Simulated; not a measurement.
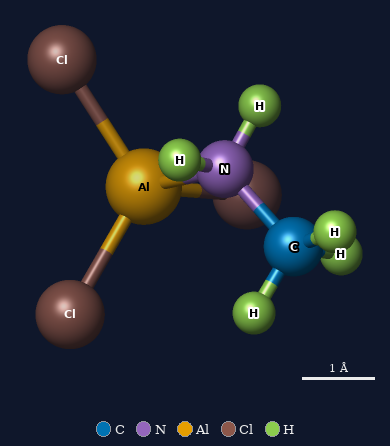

**Figure 1.** The input geometry (ball-and-stick view, seen at a tilt). Sticks mark near contacts.

**Run report: CH$_{5}$AlCl$_{3}$N, molecular dynamics (part 1 of 2)**

- system: CH$_{5}$AlCl$_{3}$N, SMILES C[NH2+][Al-]([Cl])([Cl])[Cl]
- method: RKS revPBE-d4/6-31G*

The geometry comes from this level: PBE0-D4/def2-TZVP.

The input:
```yaml
crystal:
  periodic: [false, false, false]
  atoms:
    - {symbol: C, position_ang: [-0.031786, -1.108779, 0.920250]}
    - {symbol: N, position_ang: [0.643119, -0.271795, -0.092796]}
    - {symbol: Al, position_ang: [-0.422398, 1.247750, -0.810123]}
    - {symbol: Cl, position_ang: [-2.082431, 0.258742, -1.666350]}
    - {symbol: Cl, position_ang: [0.970082, 2.074166, -2.169460]}
    - {symbol: Cl, position_ang: [-0.804707, 2.380720, 0.932661]}
    - {symbol: H, position_ang: [0.615574, -1.916653, 1.262813]}
    - {symbol: H, position_ang: [-0.937611, -1.522694, 0.480356]}
    - {symbol: H, position_ang: [-0.310762, -0.477013, 1.761922]}
    - {symbol: H, position_ang: [1.501252, 0.119309, 0.289288]}
    - {symbol: H, position_ang: [0.925070, -0.840752, -0.887861]}
basis:
  gaussian: {orbitals: "6-31G*"}
hamiltonian: {xc: {name: revPBE}, dispersion: d4}
md: {timestep: 0.5 fs, n_steps: 30, ensemble: nvt_nose_hoover, temperature: 1500, initial_velocities: maxwell_boltzmann, seed: 283}
```

Launched with:
```bash
dft run in.yaml --threads 4 --pin off --events-out ev --progress --plain --max-ram 11315MiB
```

Output:
```
Functional definition: revPBE
  name "revPBE"
  cite "Zhang & Yang, Phys. Rev. Lett. 80, 890 (1998) doi:10.1103/PhysRevLett.80.890"
  cite "Perdew, Burke & Ernzerhof, Phys. Rev. Lett. 77, 3865 (1996) doi:10.1103/PhysRevLett.77.3865"
  parameter kappa = 1.245
  parameter beta = 0.06672455060314922
  exchange = pbe_x(kappa = kappa, mu = beta*pi^2/3)
  correlation = pbe_c(beta = beta)
1456 factors; their error is unknown
mean field evaluation 1: about -46763.0893 eV, gradient 5.3e1 eV
mean field evaluation 2: about -46756.4553 eV, gradient 7.6e1 eV
mean field evaluation 4: about -46769.3104 eV, gradient 2.7e0 eV
mean field evaluation 8: about -46769.3294 eV, gradient 2.2e-2 eV
mean field evaluation 16: about -46769.2682 eV, gradient 1.9e-4 eV
mean field -46769.26815204 eV, -1718.7389032390 hartree, gradient 1.7e-5 eV, S^2 0.000000; 0 other end points of the search recorded, 0 dependent functions left out
the calculation of the forces begins
reference -46769.26820167 eV, -1718.7389050627 hartree; 41, 41 occupied and 75, 75 virtual orbitals, 1456 factors
md step     0: t =     0.00 fs  T =  1500.0 K  F+E_penalty+E_count = -46770.18039272 eV  E_kin = 1.745010 eV  conserved = -46768.43538273 eV  (27 SCF iters)
these checks for a lower state are left out or cut short: starts, cluster_reference, orbital_swaps, neighbouring_geometries, increment
1456 factors; their error is unknown
mean field -46769.22647421 eV, -1718.7373716068 hartree, gradient 1.8e-5 eV, S^2 0.000000; 0 other end points of the search recorded, 0 dependent functions left out
the calculation of the forces begins
reference -46769.22652386 eV, -1718.7373734314 hartree; 41, 41 occupied and 75, 75 virtual orbitals, 1456 factors
md step     1: t =     0.50 fs  T =  1466.2 K  F+E_penalty+E_count = -46770.14016154 eV  E_kin = 1.705688 eV  conserved = -46768.43447342 eV  (29 SCF iters, 3 dispersion substeps)
[... from here on the SCF iterations and repeated set-up lines of each step are left out, up to the last step ...]
md step     2: t =     1.00 fs  T =  1381.1 K  F+E_penalty+E_count = -46770.03855184 eV  E_kin = 1.606697 eV  conserved = -46768.43185715 eV  (29 SCF iters, 3 dispersion substeps)
md step     3: t =     1.50 fs  T =  1278.6 K  F+E_penalty+E_count = -46769.91626517 eV  E_kin = 1.487438 eV  conserved = -46768.42883849 eV  (29 SCF iters, 3 dispersion substeps)
md step     4: t =     2.00 fs  T =  1196.9 K  F+E_penalty+E_count = -46769.81955193 eV  E_kin = 1.392437 eV  conserved = -46768.42714482 eV  (29 SCF iters, 3 dispersion substeps)
md step     5: t =     2.50 fs  T =  1157.9 K  F+E_penalty+E_count = -46769.77455385 eV  E_kin = 1.347079 eV  conserved = -46768.42753515 eV  (29 SCF iters, 3 dispersion substeps)
md step     6: t =     3.00 fs  T =  1157.9 K  F+E_penalty+E_count = -46769.77605699 eV  E_kin = 1.347017 eV  conserved = -46768.42914640 eV  (29 SCF iters, 3 dispersion substeps)
md step     7: t =     3.50 fs  T =  1176.8 K  F+E_penalty+E_count = -46769.79941110 eV  E_kin = 1.368976 eV  conserved = -46768.43060306 eV  (29 SCF iters, 3 dispersion substeps)
md step     8: t =     4.00 fs  T =  1194.5 K  F+E_penalty+E_count = -46769.82063365 eV  E_kin = 1.389585 eV  conserved = -46768.43129351 eV  (29 SCF iters, 3 dispersion substeps)
md step     9: t =     4.50 fs  T =  1199.6 K  F+E_penalty+E_count = -46769.82658240 eV  E_kin = 1.395494 eV  conserved = -46768.43142640 eV  (29 SCF iters, 3 dispersion substeps)
md step    10: t =     5.00 fs  T =  1188.1 K  F+E_penalty+E_count = -46769.81316516 eV  E_kin = 1.382198 eV  conserved = -46768.43141063 eV  (29 SCF iters, 3 dispersion substeps)
md step    11: t =     5.50 fs  T =  1159.6 K  F+E_penalty+E_count = -46769.77989876 eV  E_kin = 1.349063 eV  conserved = -46768.43139797 eV  (29 SCF iters, 3 dispersion substeps)
md step    12: t =     6.00 fs  T =  1115.1 K  F+E_penalty+E_count = -46769.72776215 eV  E_kin = 1.297279 eV  conserved = -46768.43117553 eV  (29 SCF iters, 3 dispersion substeps)
md step    13: t =     6.50 fs  T =  1059.5 K  F+E_penalty+E_count = -46769.66212686 eV  E_kin = 1.232593 eV  conserved = -46768.43036671 eV  (29 SCF iters, 3 dispersion substeps)
md step    14: t =     7.00 fs  T =  1005.4 K  F+E_penalty+E_count = -46769.59758816 eV  E_kin = 1.169647 eV  conserved = -46768.42892524 eV  (29 SCF iters, 3 dispersion substeps)
md step    15: t =     7.50 fs  T =   972.3 K  F+E_penalty+E_count = -46769.55756914 eV  E_kin = 1.131166 eV  conserved = -46768.42755098 eV  (29 SCF iters, 3 dispersion substeps)
md step    16: t =     8.00 fs  T =   977.6 K  F+E_penalty+E_count = -46769.56331122 eV  E_kin = 1.137290 eV  conserved = -46768.42735084 eV  (29 SCF iters, 3 dispersion substeps)
md step    17: t =     8.50 fs  T =  1023.4 K  F+E_penalty+E_count = -46769.61778618 eV  E_kin = 1.190548 eV  conserved = -46768.42877456 eV  (29 SCF iters, 3 dispersion substeps)
md step    18: t =     9.00 fs  T =  1091.7 K  F+E_penalty+E_count = -46769.69936523 eV  E_kin = 1.270006 eV  conserved = -46768.43113308 eV  (28 SCF iters, 3 dispersion substeps)
md step    19: t =     9.50 fs  T =  1152.5 K  F+E_penalty+E_count = -46769.77195775 eV  E_kin = 1.340746 eV  conserved = -46768.43325531 eV  (29 SCF iters, 3 dispersion substeps)
md step    20: t =    10.00 fs  T =  1178.6 K  F+E_penalty+E_count = -46769.80290785 eV  E_kin = 1.371055 eV  conserved = -46768.43419327 eV  (29 SCF iters, 3 dispersion substeps)
md step    21: t =    10.50 fs  T =  1158.1 K  F+E_penalty+E_count = -46769.77809415 eV  E_kin = 1.347312 eV  conserved = -46768.43343463 eV  (29 SCF iters, 3 dispersion substeps)
md step    22: t =    11.00 fs  T =  1101.5 K  F+E_penalty+E_count = -46769.70962266 eV  E_kin = 1.281382 eV  conserved = -46768.43121087 eV  (29 SCF iters, 3 dispersion substeps)
md step    23: t =    11.50 fs  T =  1036.5 K  F+E_penalty+E_count = -46769.63130958 eV  E_kin = 1.205780 eV  conserved = -46768.42881596 eV  (29 SCF iters, 3 dispersion substeps)
md step    24: t =    12.00 fs  T =   992.5 K  F+E_penalty+E_count = -46769.57885473 eV  E_kin = 1.154594 eV  conserved = -46768.42786622 eV  (29 SCF iters, 3 dispersion substeps)
md step    25: t =    12.50 fs  T =   981.3 K  F+E_penalty+E_count = -46769.56641366 eV  E_kin = 1.141623 eV  conserved = -46768.42872590 eV  (29 SCF iters, 3 dispersion substeps)
md step    26: t =    13.00 fs  T =   992.9 K  F+E_penalty+E_count = -46769.58110551 eV  E_kin = 1.155129 eV  conserved = -46768.43026187 eV  (29 SCF iters, 3 dispersion substeps)
md step    27: t =    13.50 fs  T =  1007.6 K  F+E_penalty+E_count = -46769.59879891 eV  E_kin = 1.172178 eV  conserved = -46768.43128044 eV  (29 SCF iters, 3 dispersion substeps)
md step    28: t =    14.00 fs  T =  1010.4 K  F+E_penalty+E_count = -46769.60186344 eV  E_kin = 1.175405 eV  conserved = -46768.43151564 eV  (29 SCF iters, 3 dispersion substeps)
md step    29: t =    14.50 fs  T =   995.8 K  F+E_penalty+E_count = -46769.58437211 eV  E_kin = 1.158511 eV  conserved = -46768.43133187 eV  (29 SCF iters, 3 dispersion substeps)
these checks for a lower state are left out or cut short: starts, cluster_reference, orbital_swaps, neighbouring_geometries, increment
1456 factors; their error is unknown
mean field -46768.63136576 eV, -1718.7155017749 hartree, gradient 2.1e-5 eV, S^2 0.000000; 0 other end points of the search recorded, 0 dependent functions left out
the calculation of the forces begins
reference -46768.63141597 eV, -1718.7155036198 hartree; 41, 41 occupied and 75, 75 virtual orbitals, 1456 factors
1456 factors; their error is unknown
mean field evaluation 256: about -46768.6945 eV, gradient 1.8e-1 eV
mean field -46768.63136576 eV, -1718.7155017748 hartree, gradient 3.5e-5 eV, S^2 0.000000; 1 other end points of the search recorded, 0 dependent functions left out
the calculation of the forces begins
reference -46768.63141597 eV, -1718.7155036198 hartree; 41, 41 occupied and 75, 75 virtual orbitals, 1456 factors
md step    30: t =    15.00 fs  T =   964.9 K  F+E_penalty+E_count = -46769.54772672 eV  E_kin = 1.122542 eV  conserved = -46768.43108060 eV  (28 SCF iters, 3 dispersion substeps)
```

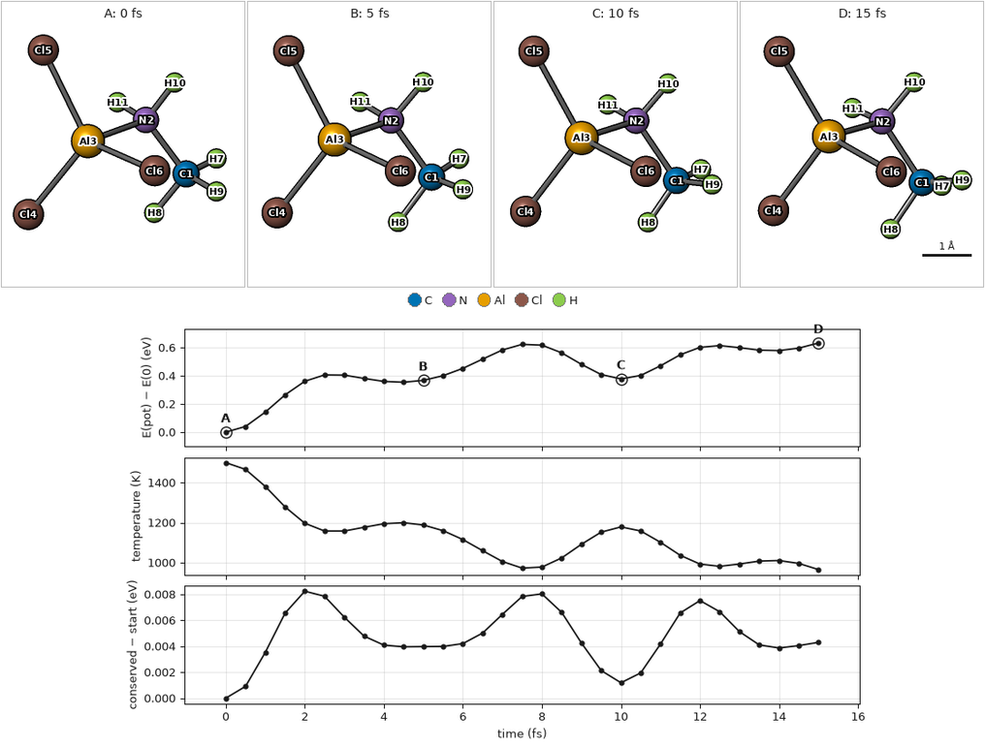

**Figure 2.** Frames of the molecular dynamics (ball-and-stick, seen at a tilt) above the curves, on which the letters mark them. The trajectory kept here has 31 frames over 15 fs. The temperature starts at 1500 K, ranges from 965 to 1500 K and averages 1040 K over the second half. The potential energy ends 0.633 eV above its first value. The conserved quantity stays within 0.0082 eV. After an unweighted best fit of the last frame on the first, the root-mean-square displacement is 0.25 Å.

```
Total energy: -46769.54777693 eV, -1718.7491792640 hartree
Atom 0 at    -0.227564    -1.098425     0.925389 Å, force    -0.944409    -1.150169    -0.705246 eV/Å
Atom 1 at     0.623755    -0.427777    -0.163783 Å, force     1.172630    -2.163439    -0.175638 eV/Å
Atom 2 at    -0.293062     1.127275    -0.823415 Å, force     0.059776     2.458772     1.138754 eV/Å
Atom 3 at    -1.968714     0.263020    -1.568852 Å, force    -1.800116    -0.965334    -1.044583 eV/Å
Atom 4 at     0.899641     2.182490    -2.198616 Å, force     0.505171     0.008374    -0.278819 eV/Å
Atom 5 at    -0.851206     2.433478     0.903200 Å, force     0.496453    -0.736214    -0.538303 eV/Å
Atom 6 at     0.024968    -2.163134     1.134593 Å, force     0.718250     0.421009    -0.206683 eV/Å
Atom 7 at    -1.333852    -1.219234     0.601797 Å, force     1.573544     1.033968     0.414204 eV/Å
Atom 8 at    -0.041842    -0.497768     1.812668 Å, force    -0.567109     0.169919     0.358243 eV/Å
Atom 9 at     1.564761    -0.183098     0.245484 Å, force    -0.769901    -0.314045    -0.339416 eV/Å
Atom 10 at     0.832759    -1.121143    -0.974423 Å, force    -0.444288     1.237159     1.377485 eV/Å
Dipole moment:     0.759225    -1.460819     0.481321 e Å
```

Trajectory as extended XYZ (Å, eV, eV/Å), 31 frames, from step=0 to step=30:
```
11
Properties=species:S:1:pos:R:3:forces:R:3 step=0 time_fs=0.0 energy=-46770.18039 temperature=1500.0
C    -0.0318   -1.1088    0.9203   -0.1255  -0.1766   0.2054
N     0.6431   -0.2718   -0.0928   -0.1294   0.1804  -0.0839
Al   -0.4224    1.2477   -0.8101   -0.1369   0.1593  -0.0628
Cl   -2.0824    0.2587   -1.6663   -0.3115  -0.2002  -0.1632
Cl    0.9701    2.0742   -2.1695    0.2834   0.1516  -0.2630
Cl   -0.8047    2.3807    0.9327   -0.0644   0.2103   0.3396
H     0.6156   -1.9167    1.2628    0.2313  -0.2968   0.1290
H    -0.9376   -1.5227    0.4804   -0.2967  -0.1301  -0.1570
H    -0.3108   -0.4770    1.7619   -0.0869   0.2197   0.2717
H     1.5013    0.1193    0.2893    0.4653   0.1862   0.1924
H     0.9251   -0.8408   -0.8879    0.1713  -0.3037  -0.4083
11
Properties=species:S:1:pos:R:3:forces:R:3 step=1 time_fs=0.5 energy=-46770.14016 temperature=1466.2
C    -0.0376   -1.1103    0.9215   -0.6206  -0.0959  -0.3192
N     0.6410   -0.2783   -0.0979    0.3829   1.2702   1.3265
Al   -0.4182    1.2421   -0.8114   -0.1126   0.2876   0.0422
Cl   -2.0776    0.2595   -1.6625   -0.3850  -0.2461  -0.2056
Cl    0.9673    2.0776   -2.1701    0.2997   0.1513  -0.2759
Cl   -0.8064    2.3827    0.9318   -0.0444   0.1595   0.2819
H     0.6121   -1.9107    1.2515    0.2593  -0.5694   0.2202
H    -0.9744   -1.4960    0.4831    0.1935  -0.0942   0.0295
H    -0.3084   -0.4751    1.7551   -0.0734   0.3500   0.4786
H     1.5206    0.1173    0.3010   -0.4135  -0.1932  -0.2399
H     0.9159   -0.8302   -0.8747    0.5141  -1.0199  -1.3383
11
Properties=species:S:1:pos:R:3:forces:R:3 step=2 time_fs=1.0 energy=-46770.03855 temperature=1381.1
C    -0.0436   -1.1118    0.9227   -1.0842   0.0071  -0.7768
N     0.6390   -0.2847   -0.1027    0.7177   2.2380   2.6370
Al   -0.4140    1.2364   -0.8127   -0.0862   0.4151   0.1436
Cl   -2.0728    0.2602   -1.6587   -0.4602  -0.2918  -0.2488
Cl    0.9646    2.0811   -2.1708    0.3149   0.1510  -0.2879
Cl   -0.8081    2.3847    0.9309   -0.0243   0.1095   0.2258
H     0.6092   -1.9061    1.2408    0.2657  -0.8029   0.2983
H    -1.0107   -1.4696    0.4860    0.6689  -0.0851   0.1984
H    -0.3062   -0.4724    1.7494   -0.0484   0.4502   0.6461
H     1.5391    0.1148    0.3121   -1.1111  -0.4879  -0.6015
H     0.9080   -0.8222   -0.8647    0.8472  -1.7031  -2.2344
11
Properties=species:S:1:pos:R:3:forces:R:3 step=3 time_fs=1.5 energy=-46769.91626 temperature=1278.6
C    -0.0497   -1.1134    0.9237   -1.4694   0.1274  -1.1256
N     0.6371   -0.2906   -0.1071    0.9468   2.9276   3.6132
Al   -0.4098    1.2308   -0.8140   -0.0583   0.5406   0.2403
Cl   -2.0681    0.2609   -1.6550   -0.5368  -0.3371  -0.2924
Cl    0.9619    2.0846   -2.1715    0.3294   0.1506  -0.2991
Cl   -0.8098    2.3867    0.9301   -0.0041   0.0604   0.1717
H     0.6069   -1.9034    1.2308    0.2349  -0.9740   0.3560
H    -1.0454   -1.4434    0.4893    1.0928  -0.1078   0.3359
H    -0.3041   -0.4686    1.7453   -0.0090   0.5059   0.7573
H     1.5548    0.1111    0.3217   -1.6168  -0.6959  -0.8795
H     0.9022   -0.8182   -0.8600    1.0904  -2.1976  -2.8779
11
Properties=species:S:1:pos:R:3:forces:R:3 step=4 time_fs=2.0 energy=-46769.81955 temperature=1196.9
C    -0.0562   -1.1149    0.9246   -1.7460   0.2540  -1.3407
N     0.6354   -0.2961   -0.1108    1.1662   3.2082   4.0475
Al   -0.4056    1.2252   -0.8152   -0.0300   0.6631   0.3314
Cl   -2.0633    0.2616   -1.6512   -0.6145  -0.3820  -0.3363
Cl    0.9592    2.0881   -2.1722    0.3432   0.1503  -0.3094
Cl   -0.8115    2.3887    0.9293    0.0160   0.0126   0.1197
H     0.6052   -1.9030    1.2216    0.1555  -1.0659   0.3884
H    -1.0775   -1.4174    0.4934    1.4432  -0.1597   0.4358
H    -0.3020   -0.4636    1.7430    0.0458   0.5075   0.8017
H     1.5667    0.1058    0.3293   -1.9477  -0.8270  -1.0750
H     0.8989   -0.8195   -0.8622    1.1683  -2.3613  -3.0632
11
Properties=species:S:1:pos:R:3:forces:R:3 step=5 time_fs=2.5 energy=-46769.77455 temperature=1157.9
C    -0.0630   -1.1164    0.9251   -1.9001   0.3767  -1.4161
N     0.6338   -0.3010   -0.1139    1.4288   3.0457   3.8718
Al   -0.4014    1.2197   -0.8165   -0.0019   0.7820   0.4161
Cl   -2.0587    0.2623   -1.6475   -0.6931  -0.4262  -0.3801
Cl    0.9566    2.0917   -2.1729    0.3564   0.1498  -0.3189
Cl   -0.8132    2.3907    0.9285    0.0362  -0.0337   0.0698
H     0.6039   -1.9052    1.2134    0.0233  -1.0720   0.3948
H    -1.1062   -1.3918    0.4985    1.7098  -0.2345   0.4970
H    -0.2998   -0.4573    1.7426    0.1140   0.4524   0.7773
H     1.5739    0.0984    0.3343   -2.1274  -0.8930  -1.1941
H     0.8985   -0.8264   -0.8718    1.0539  -2.1471  -2.7177
11
Properties=species:S:1:pos:R:3:forces:R:3 step=6 time_fs=3.0 energy=-46769.77606 temperature=1157.9
C    -0.0702   -1.1177    0.9254   -1.9304   0.4891  -1.3640
N     0.6325   -0.3053   -0.1163    1.7142   2.5280   3.2027
Al   -0.3973    1.2143   -0.8177    0.0254   0.8968   0.4936
Cl   -2.0540    0.2629   -1.6438   -0.7719  -0.4696  -0.4234
Cl    0.9539    2.0952   -2.1736    0.3691   0.1493  -0.3273
Cl   -0.8149    2.3927    0.9276    0.0565  -0.0785   0.0222
H     0.6026   -1.9100    1.2061   -0.1564  -0.9974   0.3777
H    -1.1308   -1.3668    0.5049    1.8892  -0.3254   0.5216
H    -0.2974   -0.4500    1.7441    0.1913   0.3453   0.6907
H     1.5760    0.0890    0.3364   -2.1734  -0.9032  -1.2428
H     0.9005   -0.8384   -0.8878    0.7864  -1.6343  -1.9510
11
Properties=species:S:1:pos:R:3:forces:R:3 step=7 time_fs=3.5 energy=-46769.79941 temperature=1176.8
C    -0.0778   -1.1190    0.9253   -1.8440   0.5903  -1.2086
N     0.6316   -0.3093   -0.1181    1.9502   1.8114   2.2648
Al   -0.3931    1.2089   -0.8188    0.0512   1.0071   0.5634
Cl   -2.0494    0.2635   -1.6401   -0.8504  -0.5121  -0.4659
Cl    0.9513    2.0987   -2.1744    0.3813   0.1485  -0.3345
Cl   -0.8166    2.3947    0.9268    0.0768  -0.1220  -0.0232
H     0.6009   -1.9171    1.1997   -0.3700  -0.8570   0.3427
H    -1.1508   -1.3425    0.5125    1.9812  -0.4262   0.5124
H    -0.2944   -0.4419    1.7472    0.2713   0.1979   0.5555
H     1.5730    0.0774    0.3356   -2.0918  -0.8623  -1.2232
H     0.9045   -0.8544   -0.9086    0.4442  -0.9756  -0.9832
11
Properties=species:S:1:pos:R:3:forces:R:3 step=8 time_fs=4.0 energy=-46769.82063 temperature=1194.5
C    -0.0857   -1.1202    0.9251   -1.6515   0.6825  -0.9794
N     0.6309   -0.3129   -0.1196    2.0557   1.0379   1.2679
Al   -0.3889    1.2037   -0.8199    0.0750   1.1132   0.6256
Cl   -2.0449    0.2640   -1.6364   -0.9282  -0.5533  -0.5074
Cl    0.9488    2.1023   -2.1752    0.3929   0.1473  -0.3406
Cl   -0.8182    2.3967    0.9260    0.0974  -0.1643  -0.0664
H     0.5984   -1.9263    1.1941   -0.5991  -0.6714   0.2963
H    -1.1661   -1.3193    0.5213    1.9852  -0.5315   0.4718
H    -0.2909   -0.4333    1.7516    0.3471   0.0252   0.3890
H     1.5649    0.0637    0.3318   -1.8766  -0.7699  -1.1327
H     0.9095   -0.8727   -0.9317    0.1020  -0.3157  -0.0239
11
Properties=species:S:1:pos:R:3:forces:R:3 step=9 time_fs=4.5 energy=-46769.82658 temperature=1199.6
C    -0.0940   -1.1212    0.9246   -1.3631   0.7697  -0.7046
N     0.6306   -0.3163   -0.1208    1.9672   0.2905   0.3358
Al   -0.3847    1.1985   -0.8210    0.0964   1.2157   0.6807
Cl   -2.0405    0.2646   -1.6328   -1.0045  -0.5933  -0.5474
Cl    0.9462    2.1059   -2.1760    0.4039   0.1458  -0.3453
Cl   -0.8199    2.3987    0.9252    0.1182  -0.2055  -0.1075
H     0.5944   -1.9371    1.1892   -0.8241  -0.4631   0.2448
H    -1.1766   -1.2973    0.5313    1.8988  -0.6371   0.4013
H    -0.2865   -0.4246    1.7570    0.4126  -0.1566   0.2092
H     1.5523    0.0482    0.3253   -1.5113  -0.6219  -0.9638
H     0.9147   -0.8918   -0.9548   -0.1941   0.2558   0.7969
```

Run time: the run behind this (11 atoms in its input) took 60 s of wall time on 4 threads of Arm Neoverse V1. The host was shared with other jobs. The program was a development build.
